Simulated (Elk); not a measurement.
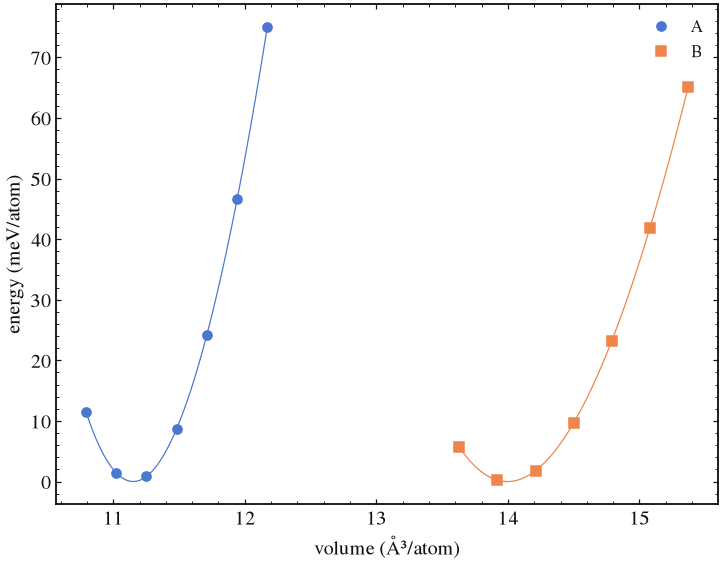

The figure compares two calculations of the energy against volume, each curve from its own zero. The first is for HfN, space group Fm-3m (No. 225).

The cell holds 2 atoms.

Method: all-electron LAPW DFT, no spin polarisation; energies at scaled volumes of the given cell, shape and fractions fixed, counted from the fit's minimum, third-order Birch-Murnaghan fit (Elk 11.2.3 (patched build)). Level: LDA.

- k mesh: 10×10×10
- occupations: Fermi–Dirac
- smearing width: 0.05 eV
- potentials: APW+lo converged
- program settings: rgkmax 10

In the second, Hf is replaced by Y on all its sites, which gives YN in the same structure. The second calculation uses k mesh 9×9×9.

### Which of A and B is the second calculation, and what did the change do?

B. The equilibrium volume rises from 11.15 to 14.00 Å³/atom (+26 %) and the bulk modulus falls from 301 to 182 GPa (−40 %).

V0 and the bulk modulus come from third-order Birch–Murnaghan fits.

Run times: of two timed runs behind this (LDA equation of state; inputs of 2 atoms), the shorter needed 4.1 min of wall time and the longer 4.8 min, on 2 threads of Arm Neoverse V2. Launch command: `OMP_NUM_THREADS=2 elk`. The hosts were shared with other jobs.
